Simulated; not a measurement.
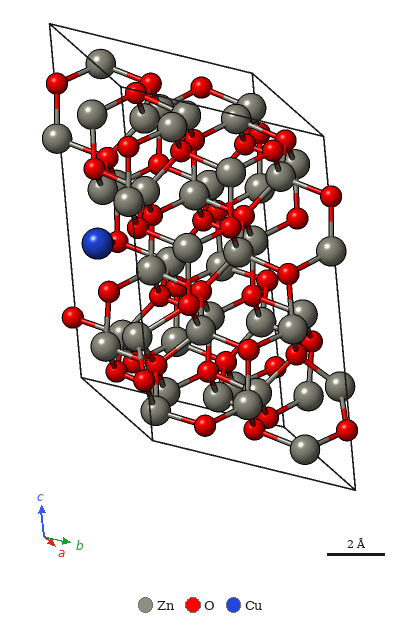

**Figure 1.** The structure (ball-and-stick view of the cell of the calculation, seen slightly off an axis). An atom can appear more than once, as a periodic image.

**Single-point calculation, with input and output: Zn₃₂CuO₃₂ (part 1 of 2)**

System: Zn₃₂CuO₃₂ (defect cell, 65 atoms in the cell).
Method: DFT PBE, scalar-relativistic, plane waves, PAW, spin-polarised.

The structure derives from a Materials Project entry.

### Input file
```yaml
crystal:
  lattice:
    - [5.51757, 5.51757, -3.258779]
    - [-5.51757, 5.51757, 3.258779]
    - [5.51757, -5.51757, 9.776337]
  atoms:
    - { symbol: Zn, position: [0.1771361526, 0.1689022182, 0.1755382607] }
    - { symbol: Zn, position: [0.1813944598, 0.439296771, 0.4206819289] }
    - { symbol: Zn, position: [0.6754817343, 0.6540736943, 0.1682890433] }
    - { symbol: Zn, position: [0.1813373337, 0.6727085811, 0.6706820947] }
    - { symbol: Zn, position: [0.1812213046, 0.9184397747, 0.922388809] }
    - { symbol: Zn, position: [0.6793594771, 0.9191263503, 0.4279126684] }
    - { symbol: Zn, position: [0.6951578834, 0.1744427001, 0.6750881207] }
    - { symbol: Zn, position: [0.6856343505, 0.4192091745, 0.9214425152] }
    - { symbol: Zn, position: [0.810788428, 0.3553977246, 0.3273634718] }
    - { symbol: Zn, position: [0.8187615899, 0.577624711, 0.5807357593] }
    - { symbol: Zn, position: [0.3210473863, 0.8254678998, 0.3296713257] }
    - { symbol: Zn, position: [0.8176085863, 0.8251391415, 0.8293049921] }
    - { symbol: Zn, position: [0.814445132, 0.0905228536, 0.0638032018] }
    - { symbol: Zn, position: [0.3388086845, 0.0813933004, 0.6025338466] }
    - { symbol: Zn, position: [0.3238080368, 0.3291977171, 0.8359894268] }
    - { symbol: Zn, position: [0.3160697414, 0.5757364442, 0.0817192096] }
    - { symbol: Zn, position: [0.4837313529, 0.9769201252, 0.1706524091] }
    - { symbol: Zn, position: [0.4949903782, 0.2366931772, 0.4246733843] }
    - { symbol: Zn, position: [0.0024859619, 0.4935196879, 0.1707294978] }
    - { symbol: Zn, position: [0.5000384961, 0.4867658554, 0.6727429492] }
    - { symbol: Zn, position: [0.4973613644, 0.7334876655, 0.9221660159] }
    - { symbol: Zn, position: [-0.0022658122, 0.7572140888, 0.4204322828] }
    - { symbol: Zn, position: [0.0025131253, 0.985488602, 0.673695862] }
    - { symbol: Zn, position: [0.0053173068, 0.2386746166, 0.9204687951] }
    - { symbol: Zn, position: [0.4967008762, 0.2514793208, 0.081976692] }
    - { symbol: Zn, position: [0.4972448445, 0.5093765369, 0.3319017903] }
    - { symbol: Zn, position: [-0.0045313297, 0.7652534448, 0.0808136888] }
    - { symbol: Zn, position: [0.5039758345, 0.760953925, 0.58320375] }
    - { symbol: Zn, position: [0.499457732, 0.00847599, 0.8331115122] }
    - { symbol: Zn, position: [-0.149615689, 0.0186381117, 0.2688726756] }
    - { symbol: Zn, position: [0.0058202298, 0.2619673022, 0.5819644396] }
    - { symbol: Zn, position: [0.0048130257, 0.5140560963, 0.8308305835] }
    - { symbol: O, position: [0.5012081491, 0.0128215398, 0.3333206459] }
    - { symbol: O, position: [0.5079822133, 0.2615490012, 0.5860034047] }
    - { symbol: O, position: [-0.002773956, 0.5258252283, 0.3295792987] }
    - { symbol: O, position: [0.5018581236, 0.5090000575, 0.8317095672] }
    - { symbol: O, position: [0.4992651516, 0.7573428326, 0.0814737322] }
    - { symbol: O, position: [-0.0030555137, 0.7605215259, 0.5769108028] }
    - { symbol: O, position: [-1.21746e-05, 0.0103510011, 0.8317772752] }
    - { symbol: O, position: [0.0058239004, 0.2689764674, 0.0808395457] }
    - { symbol: O, position: [0.4967116719, 0.4776611887, 0.1721597286] }
    - { symbol: O, position: [0.500824687, 0.7344868338, 0.4235395203] }
    - { symbol: O, position: [-0.0148101787, 0.9895037053, 0.1652188671] }
    - { symbol: O, position: [0.5211521582, 0.9888375562, 0.6810198642] }
    - { symbol: O, position: [0.5077984386, 0.2362590026, 0.9277732393] }
    - { symbol: O, position: [-0.0074259508, 0.2469874164, 0.4167270257] }
    - { symbol: O, position: [0.0027662823, 0.4873102545, 0.6711590046] }
    - { symbol: O, position: [0.0006687228, 0.7372610116, 0.9228863779] }
    - { symbol: O, position: [0.6944302413, 0.1541094009, 0.1800180176] }
    - { symbol: O, position: [0.6777697487, 0.4180933514, 0.4231942679] }
    - { symbol: O, position: [0.1830992338, 0.6759524613, 0.1710188302] }
    - { symbol: O, position: [0.6836584276, 0.666024207, 0.6718495041] }
    - { symbol: O, position: [0.6792766583, 0.9121050355, 0.9190061111] }
    - { symbol: O, position: [0.211558792, 0.9116539906, 0.4395688973] }
    - { symbol: O, position: [0.1865702857, 0.170178879, 0.677833486] }
    - { symbol: O, position: [0.1859696476, 0.4216924471, 0.9226075352] }
    - { symbol: O, position: [0.3138364987, 0.0765819924, 0.0836338676] }
    - { symbol: O, position: [0.3131640686, 0.3304604762, 0.332399436] }
    - { symbol: O, position: [0.8171584779, 0.5792725612, 0.0801907902] }
    - { symbol: O, position: [0.3187813792, 0.5804943909, 0.5820687894] }
    - { symbol: O, position: [0.3159761404, 0.8275291835, 0.8312306903] }
    - { symbol: O, position: [0.803390542, 0.8296013452, 0.3248078616] }
    - { symbol: O, position: [0.8246546973, 0.0800080736, 0.581154292] }
    - { symbol: O, position: [0.8241061915, 0.3327676046, 0.8331365214] }
    - { symbol: Cu, position: [0.1362403393, 0.0978587648, 0.4163736217] }
magnetization:
  spin_polarized: true
basis:
  ecutwfc: 420
  fft_grid_basis: typed
kpoints:
  mp_grid: { grid: [2, 2, 2] }
hamiltonian:
  xc: pbe
  pseudopotentials: { kind: paw }
scf:
  occupations: { method: gaussian, width: 0.05 }
  n_extra_bands: 23
output:
  forces: true
  stress: false
  eigenvalues: true
  bader: false
  write_density: false
  volumetric_format: npy
  populations: true
  band_densities:
    - { e_range: [-0.25, 0.25] }
    - { e_range: [-1.2, 0.0] }
    - { e_range: [0.0, 1.2] }
  dos:
    e_range: [-30, 8]
    de: 0.02
    method: { smearing: { sigma: 0.03, scheme: gaussian } }
    projected: { site_lists: { Cu: [Cu], O: [O], Zn: [Zn] } }
checkpoint:
  read: start.run
  write: ck
  compress: false
  write_wavefunctions: false
  write_every: 100000
```

Hardware: 8 threads of Arm Neoverse V1, 24 GiB of memory available, shared host.

Command:
```bash
dft run input.yaml --threads 8 --pin off --max-ram 16384MiB --backend cpu --events-out ev --progress --plain --runs-dir out
```

### The program's output
```
Warning: checkpoint.read: spin seed differs: saved 7592afd4fca6…, current c398c5e45ed8…; the loaded state replaces the seed-built initial guess (but the starting_ns of a DFT+U solve that opens without the state's occupation matrices), so the run may converge into the producing seed's basin, or, where the symmetry group that follows from this deck's starting moments and starting_ns does not hold the saved magnetisation, lose that magnetisation at its first build. Where atoms have moved since the state was saved, this difference can also decide whether moments are moved with them. A self-consistent run of this deck without the state starts from its starting moments and, under a DFT+U term, its starting_ns
scf.n_extra_bands = 23 over 298 filled bands (N_el = 595.0): the run solves 321 bands
Engine: dft, aarch64-unknown-linux-gnu
Pseudopotentials: kind: paw
Pseudopotential: Zn, paw, valence charge 12, recommended cutoff 420 eV (normal), Zn.paw
Pseudopotential: O, paw, valence charge 6, recommended cutoff 420 eV (normal), O.paw
Pseudopotential: Cu, paw, valence charge 19, recommended cutoff 420 eV (normal), Cu.paw
Functional definition: PBE
  parameter kappa = 0.804
  parameter beta = 0.06672455060314922
  exchange = pbe_x(kappa = kappa, mu = beta*pi^2/3)
  correlation = pbe_c(beta = beta)
Crystal: 65 atoms, lattice volume = 793.671 Å³
Basis set: ecut = 420 eV, 15551 PW (Γ), exchange–correlation on 120×120×180 points (8 copies of the dense FFT grid, shifted against one another)
Bands: 321, of which v1, the nominal top of the filled ones, is band 298 counted from 1 (297 counted from 0)
Symmetry: 1 space group operations
Space group: P1 (ITA 1), of the structure as read, at distance tolerance 9.3e-5 Å
k-points: 8
Non-local potential: Zn, projectors of the file, l = 0: 2, l = 1: 2, l = 2: 3, l = 3: 1
Non-local potential: O, projectors of the file, l = 0: 2, l = 1: 2, l = 2: 1
Non-local potential: Cu, projectors of the file, l = 0: 3, l = 1: 2, l = 2: 3, l = 3: 1
PAW form: soft (Blöchl's): semilocal exchange-correlation on the pseudo side does not see the compensation charge
PAW one-centre angular grid: Zn, 590 points (default); XC on 64 Gauss nodes
PAW one-centre angular grid: O, 110 points (default); XC on 64 Gauss nodes
PAW one-centre angular grid: Cu, 590 points (default); XC on 64 Gauss nodes
Initial density: read from a saved state, or passed on in memory by an earlier SCF of this step, an earlier step, the calling program or the single point that the run made first
Stability of the state it starts from, as read at its close in the collinear treatment: not read negative (Ritz values of 1 − χ₀K, real part plus size of imaginary part, from 0.78 to 0.95, by its mixing steps under no symmetry); its run was given moments
Initial wavefunctions: pseudopotential atomic-orbital guess
Functional: x = pbe(κ = 0.804, μ = 0.2195149727645171), c = pbe(β = 0.06672455060314922)
iter 1 solved again at ethr=7.57e-8 eV; its pass at ethr=3.10e-3 eV (dr2=4.50e-4 eV) is discarded
SCF iter   1: F=—  HF=-130999.490408 eV  |F-HF|=—  |Δ(HF+E_count)|=         —  Δρ=1.43e-6 (↑1.43e-6 ↓1.31e-6)  dr2=7.23e-8  dr2_m=3.69e-10  M=-0.000 μB ∫|m|=0.000 μB  β_m=0.30  ethr=7.57e-8  ⟨swp⟩=3.1  Hψ=35496  notcnv=0
eigensolver tolerance schedule: the retry pair's looser diagonalisation over-reported the residual by 6230.45 of it (diagonalisation noise at 0.18 of the residual, at the tolerance the schedule requests for it); recorded, not acted on — ethr = c·dr2/N_el stays at c = 1.0e-1
preconditioner: auto → Resta (q_TF=auto, 2.600 Å⁻¹)  ε∞=10.5  [insulator: Δε(μ)=0.395 eV  Ē_g=10.374 eV  σ=0.050 eV  W_gap=0.51  n_scr=238 (ndim 8)  ℏωp=31.9 eV  f_vac=0.059  D(μ)=6.99/eV (n_scr^D=28)  ε∞_Penn≈10.5]
spin=Collinear: Resta preconditioning applied to the charge; magnetization (m = ρ↑ − ρ↓) channel mixes plain (no charge-response kernel on spin).
SCF iter   2: F=—  HF=-130999.490767 eV  |F-HF|=—  |Δ(HF+E_count)|=   3.59e-4  Δρ=5.58e-7 (↑4.57e-7 ↓5.58e-7)  dr2=2.52e-8  dr2_m=2.40e-10  M=-0.000 μB ∫|m|=0.000 μB  β_m=0.33  ethr=1.22e-11  ⟨swp⟩=7.5  Hψ=22544  notcnv=0
SCF iter   3: F=-130999.490767 eV  HF=-130999.490767 eV  |F-HF|=1.00e-8  |Δ(HF+E_count)|=   1.37e-9  Δρ=4.38e-7 (↑4.38e-7 ↓3.88e-7)  dr2=1.80e-8  dr2_m=1.40e-10  M=-0.000 μB ∫|m|=0.000 μB  ethr=4.24e-12  ⟨swp⟩=1.0  Hψ=15076  notcnv=0
SCF 1 converged in 3 iterations: F = -130999.490767 eV  dr2 = 1.80e-8
  greatest PAW one-centre occupation: 1.000 electrons in one spin orbital (limit 2), on the Cu atom at site 64 (counted from 0), in its partial waves of l = 0
NSCF: frozen V_eff on 8 k-points
SCF converged after 3 iterations
Magnetization: -0.0000 μB (297.5000 up, 297.5000 down)
Absolute magnetization: 0.0000 μB (∫|ρ↑−ρ↓|, with the PAW one-centre terms)
Spin contamination: 0.0000 ħ² per cell (⟨S²⟩ above its minimum at these occupations)
Per-site moments (μB) at R_I (Å): [(1.3711163333207833e-9, 0.7979263947977382), (-3.032241142948093e-9, 0.7937575293792997), (1.0098154887422714e-8, 0.7921245323802), (2.6281183671165243e-9, 0.7996882447646718), (5.445214585813299e-9, 0.798954919977115), (1.0057103990225763e-8, 0.7921851098450718), (2.5485621983815885e-9, 0.7939803252202711), (2.5007067312404395e-9, 0.7951423775360923), (3.344469593206654e-9, 0.7852414035695645), (2.9746509667987852e-9, 0.7970235288259957), (-1.1355487113187432e-8, 0.792153337664254), (2.0995540119074435e-9, 0.795751080460809), (1.0506540393016486e-8, 0.7831021650092664), (-1.5544704789413908e-8, 0.7974691594845013), (-4.21797941381777e-9, 0.7946007471752697), (-1.281039522099233e-9, 0.793529396584599), (5.500487529262683e-9, 0.7956727945682067), (-6.7201697630856245e-9, 0.7993753047339489), (7.693238247019735e-9, 0.7970563792528564), (1.206136708531508e-9, 0.7994924006802697), (1.5767842225949328e-9, 0.7991965041386537), (-2.4473781894032656e-9, 0.8051478981740594), (-9.623030816578184e-10, 0.7991478563933887), (3.155785071085683e-9, 0.7965572939523567), (4.544947832242192e-10, 0.7958415145640297), (6.117348271389659e-9, 0.7937552335070311), (3.8298193954777887e-10, 0.7959795790307815), (1.4940824477469404e-9, 0.798509912363362), (4.773409522298521e-9, 0.796287255921092), (-7.696519132092493e-9, 0.8036265788053011), (-1.7829964759245192e-8, 0.7979068688737668), (6.913927204674843e-10, 0.7978113615516708), (7.3623697771772535e-9, 0.7956727945682067), (1.4130543450922e-7, 0.7993753047339489), (-3.5104097728310195e-9, 0.8023754465544363), (1.1346042639455487e-9, 0.7991965041386537), (-3.7903868834558886e-9, 0.797000923601429), (7.824032787881447e-8, 0.8000589004165471), (-2.9560427070591532e-8, 0.7965572939523567), (-1.5704025707233078e-7, 0.7970563792528564), (-4.420181677991164e-9, 0.7984132673206056), (-7.38573537453454e-8, 0.7937552335070311), (-1.2766667994046064e-8, 0.7959795790307815), (6.861101942651695e-8, 0.796287255921092), (6.219890692298757e-8, 0.7958415145640297), (-1.7327816913922865e-6, 0.7740732561235222), (7.638283968014746e-8, 0.7979068688737668), (-1.2365867081790873e-7, 0.7978113615516708), (3.3985920432684386e-7, 0.8198839610423091), (3.0627224060044325e-8, 0.7852414035695645), (-2.2913034435085393e-7, 0.792153337664254), (-4.572396745073661e-8, 0.795751080460809), (-1.663309680939275e-8, 0.7831021650092664), (-1.9060954121807796e-6, 0.7613319017111605), (-1.6536397584621108e-6, 0.7974691594845013), (-1.1826057240386023e-7, 0.793529396584599), (-1.7251497992547385e-7, 0.8068122756381406), (-7.372560546642277e-8, 0.7979263947977382), (-6.992850230739204e-8, 0.7921245323802), (-4.678965892758027e-8, 0.7937575293792997), (-3.2619073010428024e-8, 0.798954919977115), (3.12363127177301e-7, 0.8036265788053011), (1.225301042632393e-7, 0.7921851098450718), (-1.0003007300524645e-7, 0.7939803252202711), (-1.4894168804706919e-6, 0.7613319017111605)]
Free energy (F): -130999.490767 eV
Harris-Foulkes:  -130999.490767 eV  (|F-HF|=1.00e-8)
Internal energy: -130999.482024 eV  (E = F + TS)
E sigma→0 (E₀):  -130999.486396 eV
Entropy (-TS):   -0.008743 eV (-0.135 meV/atom)
Fermi energy:    9.272231 eV
--- Per-component energies (eV) ---
  E_band       = 408.282416
  E_kinetic    = 10100.334727
  E_local      = -71701.640488  (includes V_loc(G=0)·N_el)
  E_nonlocal   = 21757.324889
  E_hartree    = 29764.764627
  E_xc         = -6813.254842
  E_vxc        = -4758.880177  (∫ρ·V_xc dr)
  E_paw        = -65348.444700  (= ΣΔE_a)
  E_vpaw       = -14518.441492  (= ΣTr[D̂ρ^β])
  E_aug_tail   = 0.066369  (compensation charges beyond the density's cutoff)
  E_ewald      = -48758.632608
  E_smearing   = -0.008743  (= −TS)
  E_closure    = 0.000000  (closes the sum)
  Σ components = -130999.490767   (vs F -130999.490767, Δ=0.00e0)
--- Forces (eV/Å), atoms counted from 1 ---
  atom   1  Zn    -0.00015173     0.00418659    -0.00649945
  atom   2  Zn    -0.00526558     0.01901624     0.00577525
  atom   3  Zn    -0.00242403    -0.00100480    -0.00324849
  atom   4  Zn    -0.00129678     0.00113992     0.00247265
  atom   5  Zn    -0.00187003     0.00072206    -0.00051679
  atom   6  Zn    -0.00079738    -0.00373187     0.00234929
  atom   7  Zn     0.00326556     0.00129131     0.00053622
  atom   8  Zn    -0.00191492    -0.00066089    -0.00107482
  atom   9  Zn    -0.01901109    -0.00239307     0.00173724
  atom  10  Zn     0.00259664    -0.00242842     0.00169838
  atom  11  Zn     0.00900639    -0.00250293    -0.01507772
  atom  12  Zn     0.00274541    -0.00082335    -0.00139944
  atom  13  Zn    -0.00081739    -0.00198589    -0.00093438
  atom  14  Zn     0.01225424     0.00279594     0.00658376
  atom  15  Zn     0.00109290     0.00093635     0.00161677
  atom  16  Zn    -0.00065486    -0.00191685    -0.00120947
  atom  17  Zn    -0.00289444    -0.00093207     0.00028168
  atom  18  Zn     0.00550914     0.00972513    -0.00255551
  atom  19  Zn     0.00298693    -0.00323514     0.00270481
  atom  20  Zn    -0.00013604     0.00094608     0.00209123
  atom  21  Zn    -0.00253289    -0.00203813    -0.00134997
  atom  22  Zn    -0.00046662    -0.01721253    -0.00042049
  atom  23  Zn     0.00030233    -0.00616622    -0.00027655
  atom  24  Zn    -0.00049906    -0.00155820    -0.00055781
  atom  25  Zn     0.00259024    -0.00305582    -0.00175213
  atom  26  Zn     0.00141876     0.00404870     0.00217837
  atom  27  Zn    -0.00006702     0.00293856    -0.00636014
  atom  28  Zn     0.00121887     0.00087680    -0.00179160
  atom  29  Zn    -0.00034781    -0.00017502    -0.00183202
  atom  30  Zn    -0.01104997    -0.00679076    -0.00531074
  atom  31  Zn     0.00117312    -0.00375418     0.01787269
  atom  32  Zn    -0.00189291     0.00249891    -0.00439102
  atom  33  O     -0.00520797    -0.00888275     0.00710825
  atom  34  O     -0.01202510    -0.00720781    -0.00436192
  atom  35  O      0.00259900     0.00220698    -0.00056787
  atom  36  O      0.00043541    -0.00101424     0.00037629
  atom  37  O      0.00365297    -0.00312500     0.00016091
  atom  38  O     -0.00195879     0.00853410    -0.00255648
  atom  39  O      0.00019531     0.00098320    -0.00043903
  atom  40  O      0.00236892    -0.00256633     0.00027539
  atom  41  O     -0.00003031     0.00236271     0.00089300
  atom  42  O     -0.00236148     0.00129833     0.00215766
  atom  43  O      0.00993694     0.00099595     0.01105703
  atom  44  O     -0.00519357     0.00118911     0.00082073
  atom  45  O     -0.00085752     0.00101594     0.00177654
  atom  46  O      0.00033149     0.00059077    -0.00181412
  atom  47  O      0.00072398    -0.00088518    -0.00204440
  atom  48  O     -0.00123143     0.00077896     0.00138634
  atom  49  O      0.00461023     0.00256137     0.00087139
  atom  50  O      0.00168854    -0.00136077    -0.00346894
  atom  51  O     -0.00304454     0.00209851     0.00629181
  atom  52  O      0.00018072    -0.00033505     0.00176686
  atom  53  O      0.00066803     0.00109154     0.00076585
  atom  54  O      0.00792678     0.00803876    -0.00464078
  atom  55  O      0.00093664     0.00280077    -0.00390423
  atom  56  O      0.00083167     0.00079227    -0.00044226
```
